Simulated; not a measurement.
System: GdCu, space group Pm-3m.

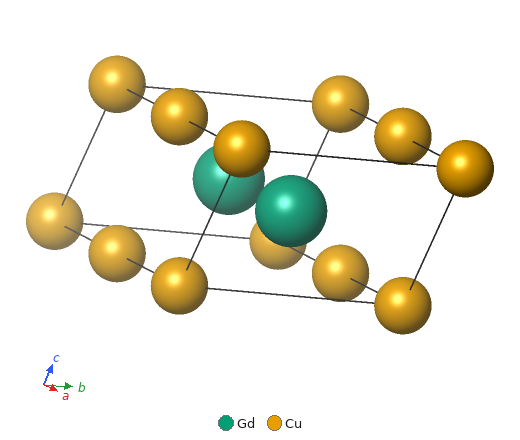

The structure (gadolinium teal, copper orange). Some periodic images of atoms are drawn too.

```
Gd Cu
1.0
     7.00400    0.00000    0.00000
     3.50200    3.50200    0.00000
     3.50200    0.00000    3.50200
Gd Cu
2 2
Direct
  0.75000 0.50000 0.50000
  0.25000 0.50000 0.50000
  0.00000 0.00000 0.00000
  0.50000 0.00000 0.00000
```

Level of theory: LDA with U = 4.8 eV on Gd f; plane-wave spin-polarised DFT, collinear, default PAW files, self-consistent single point. Settings: cutoff 420 eV, 6×12×12 k-mesh, Fermi-Dirac occupations, smearing width 0.15 eV, search for lower states off, initial order antiferro q=(1/2,1/2,1/2) +-, supercell matrix ([2, 0, 0], [1, 1, 0], [1, 0, 1]), start orbitals atoms, starting moments 7 -7 0 0 μB. Functional: LDA with U = 4.8 eV on Gd f. The cell is a database entry; whether it is the phase that this substance takes at low temperature was not checked, so the results belong to this structure alone. The program's own search for lower states was off in the run that this rests on. The 4f shell is half filled, so it carries no orbital moment to first order.

**Question.** Give the site moment at this level of theory.

By Hund's rule a half-filled 4f shell holds seven parallel spins, so Gd carries about 7 μB. Opposed moments of equal size cancel, so the cell has no net moment. Symmetry leaves 2 kinds of site among the 4 atoms, and equivalent atoms carry values of equal size. Of the site moment by atom, the largest in size is 7.08 μB, on Gd1.

Site moment by atom:

| atom | site moment (μB) |
| --- | --- |
| Gd1 | 7.08 |
| Gd2 | -7.08 |
| Cu3 | 0.00 |
| Cu4 | 0.00 |

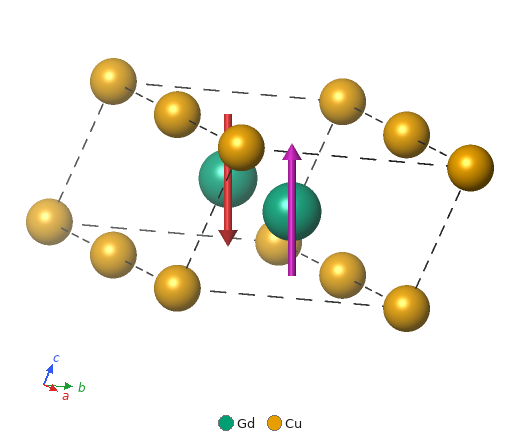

Site moment as arrows, the longest 7.08 μB. Up and down stand for the sign. Arrows give size and sign along the axis of quantisation, drawn up and down the page. The two directions have two colours.

The run (SCF, LDA+U, spin-polarised, GdCu, 4 atoms, k-mesh 6×12×12, cutoff 420 eV) took 19 s on 2 threads of Arm Neoverse V1, shared host.

[Logs and program files are shortened in this print: banners, set-up blocks, solver, clock and traceback lines can be left out without a mark of their own.]

[Logs are printed without paths, hosts, clocks, repeated set-up lines and the standing remarks that a program may print on its own settings, such as how far it seeks lower states.]

[Hosts, paths, dates, database ids (printed as entryN), source tags and the programs' standing remarks are cut or masked in the printed files.]

[Where a cell is said to come from a database of computed structures, the database is the Materials Project.]
